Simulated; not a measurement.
# AlSi3H9: single points with varied inputs, part 2 of 2

Gaussian basis; the settings change from run to run. Earlier steps stand in the parts before.

## Step 7: wPBEh/6-31G*

Options: coordinates scaled by 1.12.

in.yaml reads:

```yaml
crystal:
  periodic: [false, false, false]
  atoms:
    - {symbol: Al, position_ang: [-1.079845, 1.212771, -1.536931]}
    - {symbol: Si, position_ang: [0.574559, -0.996974, -1.632726]}
    - {symbol: Si, position_ang: [1.567583, -0.715528, 0.772825]}
    - {symbol: Si, position_ang: [-0.639832, 0.183405, 1.851007]}
    - {symbol: H, position_ang: [-0.272891, 2.800281, -1.552664]}
    - {symbol: H, position_ang: [-2.835791, 1.068529, -1.779611]}
    - {symbol: H, position_ang: [-0.217697, -2.467037, -1.670736]}
    - {symbol: H, position_ang: [1.775704, -1.016345, -2.791445]}
    - {symbol: H, position_ang: [2.165906, -2.029157, 1.605949]}
    - {symbol: H, position_ang: [2.676028, 0.528904, 0.834549]}
    - {symbol: H, position_ang: [-1.272922, 1.284945, 0.699918]}
    - {symbol: H, position_ang: [-1.823240, -0.979843, 1.969246]}
    - {symbol: H, position_ang: [-0.594714, 1.087186, 3.247193]}
basis:
  gaussian: {orbitals: "6-31G*"}
hamiltonian: {xc: {name: wPBEh}}
output: {forces: true}
```

Run with:

```bash
dft run in.yaml --threads 4 --pin off --events-out ev --progress --plain --max-ram 10444MiB
```

The program printed (excerpt; [...] marks lines left out):

```text
Functional definition: wPBEh
  name "wPBEh"
  cite "Heyd, Scuseria & Ernzerhof, J. Chem. Phys. 118, 8207 (2003) doi:10.1063/1.1564060"
  cite "Krukau, Vydrov, Izmaylov & Scuseria, J. Chem. Phys. 125, 224106 (2006) doi:10.1063/1.2404663"
  cite "Heyd & Scuseria, J. Chem. Phys. 120, 7274 (2004) doi:10.1063/1.1668634"
  cite "Ernzerhof & Perdew, J. Chem. Phys. 109, 3313 (1998) doi:10.1063/1.476928"
  cite "Perdew, Burke & Ernzerhof, Phys. Rev. Lett. 77, 3865 (1996) doi:10.1103/PhysRevLett.77.3865"
  parent pbe
[...]
948 factors; integrals over basis functions are off by at most 8.1e-4 eV
170 factors; integrals over basis functions are off by at most 4.0e-7 eV
[...]
mean field -30359.58281666 eV, -1115.6940900480 hartree, gradient 3.2e-5 eV, S^2 0.000000; 0 other end points of the search recorded, 0 dependent functions left out
[...]
Atom 3 at    -0.639832     0.183405     1.851007 Å, force    -0.617389     0.228448     0.006612 eV/Å
Atom 4 at    -0.272891     2.800281    -1.552664 Å, force    -0.783705    -1.578396     0.022729 eV/Å
Atom 5 at    -2.835791     1.068529    -1.779611 Å, force     1.742233     0.107099     0.245141 eV/Å
Atom 6 at    -0.217697    -2.467037    -1.670736 Å, force     1.081184     1.871748     0.044759 eV/Å
Atom 7 at     1.775704    -1.016345    -2.791445 Å, force    -1.526788    -0.010363     1.522852 eV/Å
Atom 8 at     2.165906    -2.029157     1.605949 Å, force    -0.803877     1.740920    -1.042440 eV/Å
Atom 9 at     2.676028     0.528904     0.834549 Å, force    -1.449857    -1.643101    -0.027066 eV/Å
Atom 10 at    -1.272922     1.284945     0.699918 Å, force     0.723700    -1.242229     0.969732 eV/Å
Atom 11 at    -1.823240    -0.979843     1.969246 Å, force     1.572594     1.567942    -0.143628 eV/Å
Atom 12 at    -0.594714     1.087186     3.247193 Å, force    -0.062873    -1.213711    -1.854972 eV/Å
Dipole moment:     0.083180    -0.105132     0.209990 e Å
```

Run time: 2.1 s. Hardware: 4 threads of Arm Neoverse V1, shared host.

Largest force 2.225 eV/Å, dipole 1.20 D.

## Step 8: r2SCANh/def2-TZVPD

Options: the search for lower states set to light.

in.yaml reads:

```yaml
crystal:
  periodic: [false, false, false]
  atoms:
    - {symbol: Al, position_ang: [-0.964147, 1.082832, -1.372260]}
    - {symbol: Si, position_ang: [0.512999, -0.890156, -1.457791]}
    - {symbol: Si, position_ang: [1.399628, -0.638864, 0.690022]}
    - {symbol: Si, position_ang: [-0.571279, 0.163754, 1.652685]}
    - {symbol: H, position_ang: [-0.243653, 2.500251, -1.386307]}
    - {symbol: H, position_ang: [-2.531956, 0.954044, -1.588939]}
    - {symbol: H, position_ang: [-0.194372, -2.202712, -1.491728]}
    - {symbol: H, position_ang: [1.585450, -0.907451, -2.492361]}
    - {symbol: H, position_ang: [1.933844, -1.811747, 1.433883]}
    - {symbol: H, position_ang: [2.389311, 0.472235, 0.745133]}
    - {symbol: H, position_ang: [-1.136538, 1.147272, 0.624927]}
    - {symbol: H, position_ang: [-1.627893, -0.874860, 1.758256]}
    - {symbol: H, position_ang: [-0.530995, 0.970702, 2.899280]}
basis:
  gaussian: {orbitals: def2-TZVPD}
hamiltonian: {xc: {name: r2SCANh}}
scf: {lower_state_search: light}
```

Same command.

The program printed (excerpt; [...] marks lines left out):

```text
Functional definition: r2SCANh
  name "r2SCANh"
  cite "Bursch, Neugebauer, Ehlert & Grimme, J. Chem. Phys. 156, 134105 (2022) doi:10.1063/5.0086040"
  cite "Furness, Kaplan, Ning, Perdew & Sun, J. Phys. Chem. Lett. 11, 8208 (2020) doi:10.1021/acs.jpclett.0c02405"
  cite "Furness, Kaplan, Ning, Perdew & Sun, J. Phys. Chem. Lett. 11, 9248 (2020) doi:10.1021/acs.jpclett.0c03077"
  parent r2scan
[...]
1548 factors; their error is unknown
[...]
mean field -30373.53104970 eV, -1116.2066781579 hartree, gradient 2.1e-5 eV, S^2 0.000000; 0 other end points of the search recorded, 0 dependent functions left out
reference -30373.53106990 eV, -1116.2066789000 hartree; 32, 32 occupied and 221, 221 virtual orbitals, 1548 factors
Total energy: -30373.53106990 eV, -1116.2066789000 hartree
```

It took 8.5 s on 4 threads of Arm Neoverse V1, shared host; peak memory 0.65 GiB.

## Step 9: B3LYP5/cc-pVTZ-DK

This run has finite nuclei, high accuracy, the search for lower states set to light.

Changes to in.yaml since step 8:

```diff
@@ -17,4 +17,6 @@
 basis:
-  gaussian: {orbitals: def2-TZVPD}
-hamiltonian: {xc: {name: r2SCANh}}
+  gaussian: {orbitals: cc-pVTZ-DK, nuclear_model: gaussian}
+hamiltonian: {xc: {name: B3LYP5}}
+accuracy: high
 scf: {lower_state_search: light}
+output: {forces: true}
```

Launched as before.

The program printed (excerpt; [...] marks lines left out):

```text
Functional definition: B3LYP5
  name "B3LYP5"
  cite "Stephens, Devlin, Chabalowski & Frisch, J. Phys. Chem. 98, 11623 (1994) doi:10.1021/j100096a001"
  cite "Becke, Phys. Rev. A 38, 3098 (1988) doi:10.1103/PhysRevA.38.3098"
  cite "Lee, Yang & Parr, Phys. Rev. B 37, 785 (1988) doi:10.1103/PhysRevB.37.785"
  cite "Vosko, Wilk & Nusair, Can. J. Phys. 58, 1200 (1980) doi:10.1139/p80-159"
[...]
4717 factors; integrals over basis functions are off by at most 3.6e-9 eV
[...]
mean field -30434.47426174 eV, -1118.4462998913 hartree, gradient 3.1e-8 eV, S^2 0.000000; 0 other end points of the search recorded, 0 dependent functions left out
[...]
reference -30434.47431730 eV, -1118.4463019332 hartree; 32, 32 occupied and 230, 230 virtual orbitals, 4717 factors
Total energy: -30434.47431730 eV, -1118.4463019332 hartree
Relativity: scalar
[...]
Atom 3 at    -0.571279     0.163754     1.652685 Å, force    -0.163077     0.091756     0.201122 eV/Å
Atom 4 at    -0.243653     2.500251    -1.386307 Å, force    -0.027338    -0.031719    -0.017972 eV/Å
Atom 5 at    -2.531956     0.954044    -1.588939 Å, force     0.041167     0.015636    -0.010028 eV/Å
Atom 6 at    -0.194372    -2.202712    -1.491728 Å, force     0.024123     0.012697    -0.017044 eV/Å
Atom 7 at     1.585450    -0.907451    -2.492361 Å, force    -0.020532    -0.016993     0.008364 eV/Å
Atom 8 at     1.933844    -1.811747     1.433883 Å, force     0.002326     0.025130    -0.002811 eV/Å
Atom 9 at     2.389311     0.472235     0.745133 Å, force     0.001350    -0.035296     0.011973 eV/Å
Atom 10 at    -1.136538     1.147272     0.624927 Å, force     0.033536    -0.071502     0.051290 eV/Å
Atom 11 at    -1.627893    -0.874860     1.758256 Å, force     0.015401     0.024279     0.016919 eV/Å
Atom 12 at    -0.530995     0.970702     2.899280 Å, force    -0.011099    -0.021743    -0.011788 eV/Å
Dipole moment:     0.097881    -0.132419     0.269057 e Å
```

Run time: 31 s. Hardware: 4 threads of Arm Neoverse V1, shared host; peak memory 2.2 GiB.

Largest force 0.275 eV/Å, dipole 1.52 D.

## Step 10: wB97X-V/6-31++G**

This run has density fitting with def2-universal-jkfit.

Changes to in.yaml since step 9:

```diff
@@ -17,6 +17,4 @@
 basis:
-  gaussian: {orbitals: cc-pVTZ-DK, nuclear_model: gaussian}
-hamiltonian: {xc: {name: B3LYP5}}
-accuracy: high
-scf: {lower_state_search: light}
+  gaussian: {orbitals: "6-31++G**", fitting: {mean_field: def2-universal-jkfit}}
+hamiltonian: {xc: {name: wB97X-V}}
 output: {forces: true}
```

Same command.

The program printed (excerpt; [...] marks lines left out):

```text
Functional definition: wB97X-V
  name "wB97X-V"
  cite "Mardirossian & Head-Gordon, Phys. Chem. Chem. Phys. 16, 9904 (2014) doi:10.1039/C3CP54374A"
  cite "Becke, J. Chem. Phys. 107, 8554 (1997) doi:10.1063/1.475007"
  cite "Vydrov & Van Voorhis, J. Chem. Phys. 133, 244103 (2010) doi:10.1063/1.3521275"
[...]
      + integral(e_c_pw_opposite_spin*poly(b97_u_opposite, cos0, cos1)) + vv10(b, c)
674 factors; integrals over basis functions are off by at most 3.6e-1 eV
674 factors; integrals over basis functions are off by at most 3.0e-5 eV
[...]
mean field -30369.49558953 eV, -1116.0583777316 hartree, gradient 1.5e-5 eV, S^2 0.000000; 0 other end points of the search recorded, 0 dependent functions left out
[...]
reference -30369.49558442 eV, -1116.0583775440 hartree; 32, 32 occupied and 114, 114 virtual orbitals, 674 factors
Total energy: -30369.49558442 eV, -1116.0583775440 hartree
[...]
Atom 3 at    -0.571279     0.163754     1.652685 Å, force    -0.075382     0.086554     0.087464 eV/Å
Atom 4 at    -0.243653     2.500251    -1.386307 Å, force     0.017601     0.017703     0.002015 eV/Å
Atom 5 at    -2.531956     0.954044    -1.588939 Å, force    -0.019485     0.005159    -0.007329 eV/Å
Atom 6 at    -0.194372    -2.202712    -1.491728 Å, force    -0.001121    -0.003381    -0.007698 eV/Å
Atom 7 at     1.585450    -0.907451    -2.492361 Å, force    -0.011446    -0.004258    -0.006316 eV/Å
Atom 8 at     1.933844    -1.811747     1.433883 Å, force    -0.009656     0.003382    -0.014055 eV/Å
Atom 9 at     2.389311     0.472235     0.745133 Å, force     0.007776    -0.008300    -0.000416 eV/Å
Atom 10 at    -1.136538     1.147272     0.624927 Å, force     0.030792    -0.061023     0.079049 eV/Å
Atom 11 at    -1.627893    -0.874860     1.758256 Å, force     0.007654    -0.007722    -0.003677 eV/Å
Atom 12 at    -0.530995     0.970702     2.899280 Å, force     0.015366    -0.021832    -0.007684 eV/Å
Dipole moment:     0.103771    -0.135154     0.298286 e Å
```

Wall time 8 s (4 threads of Arm Neoverse V1, shared host); peak memory 0.49 GiB.

Largest force 0.144 eV/Å, dipole 1.65 D.

## Step 11: All runs side by side

```csv
level,charge,multiplicity,geometry,functions,energy (eV),time
rPW86-PBE/cc-pVTZ,0,1,relaxed,262,-30409.518,17 s
SPW92/def2-TZVP,0,1,relaxed,202,-30251.053,1.2 s
PBEsol/6-31G*,-1,2,relaxed,94,-30299.169,3.3 s
B2GP-PLYP/ANO-RCC-VTZP,-1,2,shaken,262,-30345.713,58 s
PBEsol/6-31G*,-1,2,shaken,94,-30297.694,3.7 s
wPBEh/6-31G*,0,1,scaled,94,-30359.583,2.1 s
r2SCANh/def2-TZVPD,0,1,relaxed,253,-30373.531,8.5 s
B3LYP5/cc-pVTZ-DK,0,1,relaxed,262,-30434.474,31 s
wB97X-V/6-31++G**,0,1,relaxed,146,-30369.496,8 s
```

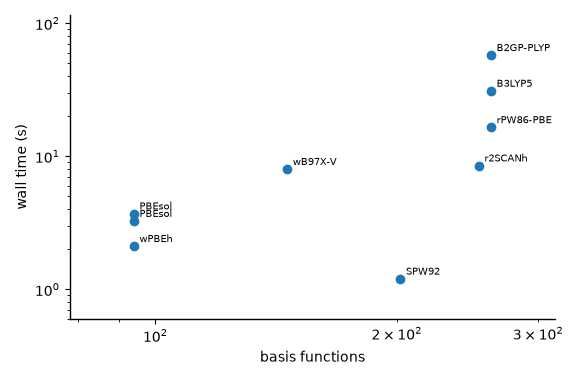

Wall time against the number of basis functions (shared host).

## Step 12: Outcome

What follows sums up all 2 parts.

| quantity | value |
| --- | --- |
| runs | 9 |
| quickest | SPW92/def2-TZVP, 1.2 s |
| slowest | B2GP-PLYP/ANO-RCC-VTZP, 58 s |
| spread of total energies, same state and geometry | 183.4 eV |
| dipole, same state and geometry | 1.49 to 1.65 D |

**Reading.** Run time spans a factor of 48, from SPW92/def2-TZVP to B2GP-PLYP/ANO-RCC-VTZP. The jobs differ in tasks and options as well as level. Total energies at one charge and spin differ by 183 eV between levels, so only differences within one level mean anything. Some of these runs are scalar-relativistic and others not, which shifts the totals of all-electron atoms past neon by eV; core potentials, where a basis has them, take the core out of the total altogether. At the PBE0-D4/def2-TZVP geometry and in the same state, runs without warnings or point charges leave forces up to 0.27 eV/Å (B3LYP5/cc-pVTZ-DK), against 2.2 eV/Å where the atoms were moved. At that geometry and state the dipole changes by 11 % between the lowest and highest value.
